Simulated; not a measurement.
# Run report: AlSi₈Cl₃O₁₆, geometry relaxation (part 4 of 4)

AlSi₈Cl₃O₁₆ (slab, 28 atoms in the cell); DFT PBE, scalar-relativistic, plane waves, PAW, PAW set soft_1, no spin polarisation; cutoff 420 eV, 2×2×1 k-mesh, Fermi–Dirac smearing of 0.05 eV. The structure derives from an entry of the Crystallography Open Database. The input holds or restrains some coordinates. It belongs to a series of runs on one base structure; here: start relaxed.

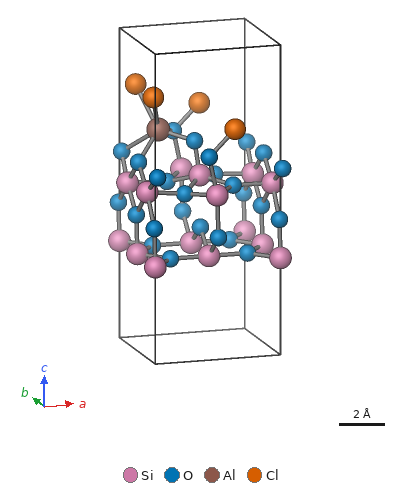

Fig. 1: The geometry at step 18 of the log (ball-and-stick view of the cell of the calculation, with the vacuum cut short, seen slightly off an axis).

## Trajectory as extended XYZ, continued
```
28
Lattice="5.8780 0.0000 0.0000 0.0000 5.3204 0.0000 0.0000 0.0000 15.7489" Properties=species:S:1:pos:R:3:forces:R:3 step=14 energy=-17955.37402
Si    0.0000    0.0000    1.0000   -0.1820   0.0800   5.5237
Si    2.9390    1.3301    1.0000    0.1392  -1.1081  -0.5158
O    -0.0319    0.0070    2.7637    0.0148   0.0635   0.1299
O     1.1292    1.3301    1.0000   -1.2711   0.1653  -2.4413
O     2.9704    0.0042    2.0972   -0.0153   0.0047   0.2077
O     4.7489    1.3301    1.0000    1.4286   0.1625  -2.7836
Si    2.9151   -0.0087    4.2130    0.1658  -0.0060  -0.5353
Si    0.0535    1.3605    4.1393   -0.0343  -0.1719  -0.3414
O     2.5305   -0.1378    5.9691    0.2798   0.0627   0.3330
O     4.0885    1.3310    4.1851    0.0029   0.0222   0.1446
O     0.1049   -0.0115    5.1083    0.0667  -0.0679   0.3294
O     1.8389    1.3498    3.9378   -0.0452  -0.0159   0.2332
Si    0.0000    2.6602    1.0000   -0.1958  -0.0969   5.6643
Si    2.9390    3.9903    1.0000    0.1376   1.1216  -0.4568
O    -0.0433    2.6593    2.8259    0.0373  -0.0148   0.1281
O     1.1292    3.9903    1.0000   -1.2815  -0.1713  -2.4148
O     2.9623    2.6586    2.0005    0.0002  -0.0048   0.1752
O     4.7489    3.9903    1.0000    1.4452  -0.1688  -2.7338
Si    2.9501    2.6517    4.4344   -0.0369  -0.0584  -0.1409
Si    0.0044    4.0330    4.0040   -0.1392   0.0647  -0.4058
O     2.7163    2.6268    6.0315    0.0508   0.0879   0.0450
O     4.0699    3.9857    4.1088    0.0378   0.0388   0.1212
O     0.1198    2.7697    5.2240   -0.0554   0.0006   0.0530
O     1.8329    3.9697    3.9025   -0.0538   0.0770   0.2712
Al    1.3356    3.5468    6.5611   -0.0029   0.1026  -0.3621
Cl    0.7865    2.3473    8.4145   -0.2524  -0.1029  -0.1321
Cl    3.8559    5.2066    7.1147   -0.3530   0.0630  -0.2094
Cl    0.6662    5.0081    8.2866    0.1111  -0.1289   0.1187
28
Lattice="5.8780 0.0000 0.0000 0.0000 5.3204 0.0000 0.0000 0.0000 15.7489" Properties=species:S:1:pos:R:3:forces:R:3 step=15 energy=-17955.46184
Si    0.0000    0.0000    1.0000   -0.1979   0.0981   5.3422
Si    2.9390    1.3301    1.0000    0.1392  -0.8914  -0.3914
O    -0.0393    0.0076    2.7729   -0.0012   0.1467  -0.1690
O     1.1292    1.3301    1.0000   -1.3198   0.1091  -2.3331
O     2.9668    0.0042    2.1146   -0.0034   0.0155   0.0883
O     4.7489    1.3301    1.0000    1.4347   0.1040  -2.7011
Si    2.9129   -0.0039    4.1869    0.0047  -0.0709  -0.2318
Si    0.0393    1.3478    4.1232    0.0279  -0.1482   0.2267
O     2.5083   -0.1194    5.9571    0.1021   0.0497   0.1100
O     4.0774    1.3284    4.1877    0.0829   0.0816   0.0223
O     0.0905   -0.0258    5.1214   -0.0679   0.0438  -0.0663
O     1.8238    1.3462    3.9497   -0.0730   0.0688   0.0066
Si    0.0000    2.6602    1.0000   -0.2142  -0.1116   5.5714
Si    2.9390    3.9903    1.0000    0.1376   0.8889  -0.3314
O    -0.0508    2.6570    2.8263    0.0345  -0.0151  -0.1512
O     1.1292    3.9903    1.0000   -1.3363  -0.1156  -2.2941
O     2.9601    2.6580    2.0199   -0.0001   0.0119  -0.0169
O     4.7489    3.9903    1.0000    1.4608  -0.1108  -2.6354
Si    2.9358    2.6550    4.4237    0.0578  -0.1034  -0.1753
Si   -0.0169    4.0335    3.9854   -0.0801  -0.0853   0.1406
O     2.7074    2.6555    6.0164    0.0387  -0.0608   0.1818
O     4.0598    3.9876    4.1081    0.0179   0.0376  -0.0422
O     0.0958    2.7663    5.2088   -0.1069  -0.1186  -0.1958
O     1.8169    3.9755    3.9174   -0.0541   0.0222   0.0211
Al    1.2911    3.5560    6.4726    0.0316   0.3494  -0.0622
Cl    0.6377    2.3123    8.2855   -0.1076  -0.1045   0.1076
Cl    3.7688    5.2520    7.1386   -0.1031   0.0272  -0.1904
Cl    0.6038    4.9704    8.2357    0.0961  -0.1180   0.1678
28
Lattice="5.8780 0.0000 0.0000 0.0000 5.3204 0.0000 0.0000 0.0000 15.7489" Properties=species:S:1:pos:R:3:forces:R:3 step=16 energy=-17955.47549
Si    0.0000    0.0000    1.0000   -0.2123   0.1160   5.2525
Si    2.9390    1.3301    1.0000    0.1332  -0.8055  -0.3702
O    -0.0472    0.0106    2.7670   -0.0039   0.0648  -0.0881
O     1.1292    1.3301    1.0000   -1.3250   0.0841  -2.3467
O     2.9619    0.0041    2.1231    0.0085   0.0206   0.0426
O     4.7489    1.3301    1.0000    1.3965   0.0766  -2.7409
Si    2.9039   -0.0047    4.1588   -0.0490  -0.0647  -0.1193
Si    0.0249    1.3384    4.1133    0.0463   0.0149   0.3876
O     2.5050   -0.1030    5.9361    0.0630  -0.0131   0.0839
O     4.0674    1.3269    4.1750    0.0203   0.0678  -0.0314
O     0.0686   -0.0334    5.1195    0.0368  -0.0326  -0.1156
O     1.8072    1.3432    3.9480   -0.0257   0.0919  -0.0761
Si    0.0000    2.6602    1.0000   -0.2293  -0.1268   5.5760
Si    2.9390    3.9903    1.0000    0.1300   0.8046  -0.3166
O    -0.0567    2.6536    2.8162    0.0162   0.0314  -0.1888
O     1.1292    3.9903    1.0000   -1.3551  -0.0871  -2.2895
O     2.9580    2.6581    2.0271   -0.0044  -0.0025  -0.0838
O     4.7489    3.9903    1.0000    1.4399  -0.0795  -2.6502
Si    2.9225    2.6525    4.4076    0.0040  -0.0654   0.2791
Si   -0.0367    4.0292    3.9736   -0.0111  -0.1853   0.3014
O     2.7038    2.6677    6.0136   -0.1066   0.0158  -0.1955
O     4.0471    3.9856    4.0927   -0.0019   0.0475  -0.1001
O     0.0705    2.7587    5.1931    0.0254  -0.0330  -0.1120
O     1.7990    3.9758    3.9176   -0.0256   0.0008  -0.0652
Al    1.2742    3.5773    6.4486    0.1449   0.1936   0.0909
Cl    0.6358    2.2651    8.2701    0.0141  -0.2015   0.2381
Cl    3.7662    5.2805    7.1011   -0.0532   0.0297   0.0167
Cl    0.6740    4.8878    8.3392   -0.0775   0.0366  -0.3768
28
Lattice="5.8780 0.0000 0.0000 0.0000 5.3204 0.0000 0.0000 0.0000 15.7489" Properties=species:S:1:pos:R:3:forces:R:3 step=17 energy=-17955.50034
Si    0.0000    0.0000    1.0000   -0.2153   0.1205   5.2455
Si    2.9390    1.3301    1.0000    0.1327  -0.8528  -0.4293
O    -0.0482    0.0115    2.7632   -0.0042   0.0094   0.0424
O     1.1292    1.3301    1.0000   -1.3073   0.0808  -2.3714
O     2.9617    0.0046    2.1230    0.0080   0.0096   0.0734
O     4.7489    1.3301    1.0000    1.3750   0.0728  -2.7722
Si    2.9007   -0.0067    4.1527   -0.0293  -0.0253  -0.1653
Si    0.0244    1.3364    4.1167    0.0196   0.0012   0.1899
O     2.4996   -0.1014    5.9334    0.0579  -0.0197   0.0231
O     4.0663    1.3267    4.1727   -0.0122   0.0394  -0.0095
O     0.0683   -0.0370    5.1165    0.0129  -0.0290  -0.0684
O     1.8046    1.3436    3.9428    0.0121   0.0551  -0.0452
Si    0.0000    2.6602    1.0000   -0.2318  -0.1296   5.5680
Si    2.9390    3.9903    1.0000    0.1296   0.8541  -0.3707
O    -0.0573    2.6531    2.8097    0.0039   0.0371  -0.0440
O     1.1292    3.9903    1.0000   -1.3391  -0.0807  -2.3093
O     2.9578    2.6580    2.0225   -0.0031  -0.0006  -0.0056
O     4.7489    3.9903    1.0000    1.4205  -0.0724  -2.6750
Si    2.9203    2.6503    4.4053    0.0296  -0.0430   0.0841
Si   -0.0383    4.0251    3.9739   -0.0152  -0.1198   0.1023
O     2.6991    2.6663    6.0058   -0.0647   0.0167  -0.0085
O     4.0452    3.9847    4.0866   -0.0191   0.0204  -0.0384
O     0.0700    2.7544    5.1880    0.0407   0.0164   0.0192
O     1.7961    3.9733    3.9112    0.0161   0.0165  -0.0038
Al    1.2803    3.5804    6.4512    0.0422   0.1483   0.0053
Cl    0.6343    2.2441    8.2781   -0.0026  -0.0058   0.0423
Cl    3.7561    5.3028    7.1008   -0.0528  -0.0168  -0.0007
Cl    0.6424    4.8993    8.2830   -0.0056  -0.1035  -0.0835
28
Lattice="5.8780 0.0000 0.0000 0.0000 5.3204 0.0000 0.0000 0.0000 15.7489" Properties=species:S:1:pos:R:3:forces:R:3 step=18 energy=-17955.50418
Si    0.0000    0.0000    1.0000   -0.2158   0.1275   5.4250
Si    2.9390    1.3301    1.0000    0.1383  -0.9333  -0.3923
O    -0.0462    0.0097    2.7704    0.0057  -0.0019   0.0205
O     1.1292    1.3301    1.0000   -1.2706   0.0398  -2.3838
O     2.9657    0.0069    2.1438   -0.0034  -0.0123  -0.0716
O     4.7489    1.3301    1.0000    1.3537   0.0352  -2.7820
Si    2.9055   -0.0091    4.1014   -0.0125  -0.0446   0.0180
Si    0.0371    1.3281    4.1481   -0.0986   0.0855  -0.2400
O     2.5001   -0.0976    5.9055    0.0386   0.0001  -0.0025
O     4.0743    1.3250    4.1796   -0.0084   0.0233   0.0065
O     0.0813   -0.0624    5.1225   -0.0062   0.1503   0.1324
O     1.8072    1.3500    3.9344    0.0328  -0.0633   0.0282
Si    0.0000    2.6602    1.0000   -0.2299  -0.1287   5.7271
Si    2.9390    3.9903    1.0000    0.1376   0.9472  -0.3187
O    -0.0551    2.6561    2.8049   -0.0073  -0.1032   0.0576
O     1.1292    3.9903    1.0000   -1.2855  -0.0289  -2.3372
O     2.9582    2.6579    2.0182    0.0021  -0.0006  -0.0745
O     4.7489    3.9903    1.0000    1.3849  -0.0217  -2.7000
Si    2.9247    2.6443    4.4198    0.0593   0.0641   0.0764
Si   -0.0386    4.0081    3.9760   -0.0519   0.0171  -0.3880
O     2.6847    2.6702    6.0133    0.0604   0.0114  -0.0682
O     4.0469    3.9805    4.0747    0.0040  -0.0758   0.0648
O     0.0809    2.7568    5.1926   -0.1155  -0.2070  -0.0652
O     1.7977    3.9664    3.9055    0.0502  -0.0055   0.0087
Al    1.2958    3.6532    6.4075   -0.0987   0.1092   0.3669
Cl    0.6054    2.2138    8.2617    0.0533   0.0762  -0.0411
Cl    3.7394    5.3008    7.0862    0.0433   0.0183   0.0444
Cl    0.6154    4.8666    8.2731    0.0410  -0.0785  -0.1104
28
Lattice="5.8780 0.0000 0.0000 0.0000 5.3204 0.0000 0.0000 0.0000 15.7489" Properties=species:S:1:pos:R:3:forces:R:3 step=19 energy=-17955.51508
Si    0.0000    0.0000    1.0000   -0.2181   0.1292   5.3327
Si    2.9390    1.3301    1.0000    0.1366  -0.9394  -0.4309
O    -0.0479    0.0098    2.7663    0.0068  -0.0046   0.0246
O     1.1292    1.3301    1.0000   -1.2712   0.0444  -2.3852
O     2.9646    0.0062    2.1376    0.0040  -0.0046  -0.0208
O     4.7489    1.3301    1.0000    1.3479   0.0381  -2.7923
Si    2.9044   -0.0090    4.1108   -0.0320   0.0302  -0.0242
Si    0.0305    1.3313    4.1356    0.0028   0.0529  -0.0692
O     2.5058   -0.0970    5.9145    0.0306   0.0132  -0.0237
O     4.0717    1.3274    4.1747   -0.0282  -0.0167  -0.0121
O     0.0753   -0.0515    5.1185    0.0198  -0.0643   0.0260
O     1.8070    1.3485    3.9348    0.0220  -0.0290   0.0223
Si    0.0000    2.6602    1.0000   -0.2324  -0.1368   5.6398
Si    2.9390    3.9903    1.0000    0.1354   0.9478  -0.3642
O    -0.0568    2.6532    2.8026    0.0094  -0.0300   0.0215
O     1.1292    3.9903    1.0000   -1.2940  -0.0424  -2.3296
O     2.9581    2.6579    2.0166   -0.0010   0.0024  -0.0276
O     4.7489    3.9903    1.0000    1.3866  -0.0351  -2.7010
Si    2.9251    2.6477    4.4154   -0.0218  -0.0222   0.0893
Si   -0.0411    4.0108    3.9689    0.0355   0.0325  -0.0445
O     2.6911    2.6750    6.0102   -0.0147   0.0195  -0.0401
O     4.0464    3.9804    4.0737    0.0125  -0.0047   0.0257
O     0.0732    2.7518    5.1858    0.0152   0.0110   0.0093
O     1.7988    3.9685    3.9043   -0.0251   0.0029   0.0259
Al    1.2949    3.6446    6.4271    0.0010  -0.0130  -0.0101
Cl    0.6444    2.2253    8.2569   -0.0422  -0.0162   0.0326
Cl    3.7484    5.3048    7.0934   -0.0096   0.0083  -0.0028
Cl    0.6326    4.8697    8.2628    0.0247   0.0264   0.0269
28
Lattice="5.8780 0.0000 0.0000 0.0000 5.3204 0.0000 0.0000 0.0000 15.7489" Properties=species:S:1:pos:R:3:forces:R:3 step=20 energy=-17955.51554
Si    0.0000    0.0000    1.0000   -0.2131   0.1343   5.2688
Si    2.9390    1.3301    1.0000    0.1342  -1.0333  -0.4435
O    -0.0463    0.0088    2.7698    0.0045   0.0014   0.0434
O     1.1292    1.3301    1.0000   -1.2471   0.0189  -2.3693
O     2.9652    0.0063    2.1423    0.0013  -0.0054   0.0155
O     4.7489    1.3301    1.0000    1.3235   0.0134  -2.7690
Si    2.9065   -0.0117    4.0984   -0.0268   0.0215  -0.0058
Si    0.0326    1.3296    4.1403    0.0215   0.0788  -0.0673
O     2.5136   -0.0938    5.9097    0.0055   0.0343   0.0080
O     4.0721    1.3258    4.1792   -0.0078   0.0241   0.0623
O     0.0789   -0.0585    5.1231    0.0280  -0.0621   0.0298
O     1.8102    1.3509    3.9432    0.0148  -0.0385   0.0384
Si    0.0000    2.6602    1.0000   -0.2275  -0.1469   5.6033
Si    2.9390    3.9903    1.0000    0.1318   1.0401  -0.3780
O    -0.0562    2.6504    2.8025    0.0156  -0.0177   0.0179
O     1.1292    3.9903    1.0000   -1.2740  -0.0250  -2.3096
O     2.9569    2.6580    2.0082    0.0010  -0.0015  -0.0360
O     4.7489    3.9903    1.0000    1.3655  -0.0193  -2.6714
Si    2.9267    2.6454    4.4524   -0.0112  -0.0297  -0.1827
Si   -0.0391    4.0065    3.9668    0.0158  -0.0185  -0.0381
O     2.6788    2.6861    6.0380   -0.0216  -0.0039   0.0098
O     4.0465    3.9743    4.0760    0.0189   0.0031   0.0649
O     0.0740    2.7511    5.1862   -0.0082  -0.0055   0.0098
O     1.8013    3.9630    3.9072   -0.0222   0.0158   0.0649
Al    1.2851    3.6842    6.4257   -0.0134   0.0065   0.0024
Cl    0.6262    2.3041    8.2676   -0.0199  -0.0288   0.0149
Cl    3.7501    5.3017    7.0962    0.0269   0.0254  -0.0221
Cl    0.6333    4.9462    8.2617   -0.0159   0.0186   0.0386
28
Lattice="5.8780 0.0000 0.0000 0.0000 5.3204 0.0000 0.0000 0.0000 15.7489" Properties=species:S:1:pos:R:3:forces:R:3 step=21 energy=-17955.51746
Si    0.0000    0.0000    1.0000   -0.2116   0.1343   5.3152
Si    2.9390    1.3301    1.0000    0.1331  -1.0334  -0.4275
O    -0.0456    0.0099    2.7723   -0.0083  -0.0017  -0.0179
O     1.1292    1.3301    1.0000   -1.2582   0.0280  -2.3678
O     2.9646    0.0064    2.1414    0.0012  -0.0068  -0.0022
O     4.7489    1.3301    1.0000    1.3357   0.0225  -2.7598
Si    2.9046   -0.0083    4.1083    0.0282  -0.0264   0.0075
Si    0.0331    1.3324    4.1393   -0.0225  -0.0078   0.0146
O     2.5137   -0.0874    5.9154   -0.0020  -0.0138   0.0193
O     4.0704    1.3285    4.1818    0.0282   0.0002   0.0163
O     0.0804   -0.0577    5.1261    0.0071   0.0331  -0.0142
O     1.8095    1.3501    3.9447   -0.0114   0.0059  -0.0081
Si    0.0000    2.6602    1.0000   -0.2248  -0.1453   5.6218
Si    2.9390    3.9903    1.0000    0.1313   1.0456  -0.3626
O    -0.0548    2.6507    2.8058    0.0014   0.0045  -0.0126
O     1.1292    3.9903    1.0000   -1.2873  -0.0305  -2.3041
O     2.9571    2.6581    2.0096   -0.0028   0.0020   0.0003
O     4.7489    3.9903    1.0000    1.3803  -0.0247  -2.6590
Si    2.9240    2.6476    4.4428    0.0220   0.0067  -0.0277
Si   -0.0378    4.0090    3.9710   -0.0207  -0.0102  -0.0090
O     2.6802    2.6841    6.0320   -0.0439   0.0416   0.0223
O     4.0466    3.9778    4.0822   -0.0083   0.0036   0.0082
O     0.0741    2.7519    5.1897   -0.0030  -0.0199   0.0058
O     1.7993    3.9666    3.9128    0.0294  -0.0006  -0.0066
Al    1.2848    3.6708    6.4358    0.0160   0.0129  -0.0279
Cl    0.6218    2.2812    8.2787    0.0058  -0.0095  -0.0131
Cl    3.7565    5.3232    7.0941   -0.0219  -0.0157  -0.0073
Cl    0.6314    4.9246    8.2766    0.0072   0.0056  -0.0039
```

The PBE relaxation behind this (28 atoms in its input) took 2.3 min (wall time) on 2 threads of Arm Neoverse V1, with a peak memory of 0.87 GiB. Launch command: `dft run input.yaml --threads 2 --pin off --max-ram 5120MiB --backend cpu --events-out ev --progress --plain --runs-dir out`. The host was shared, so the time is rough. The program was a development build.
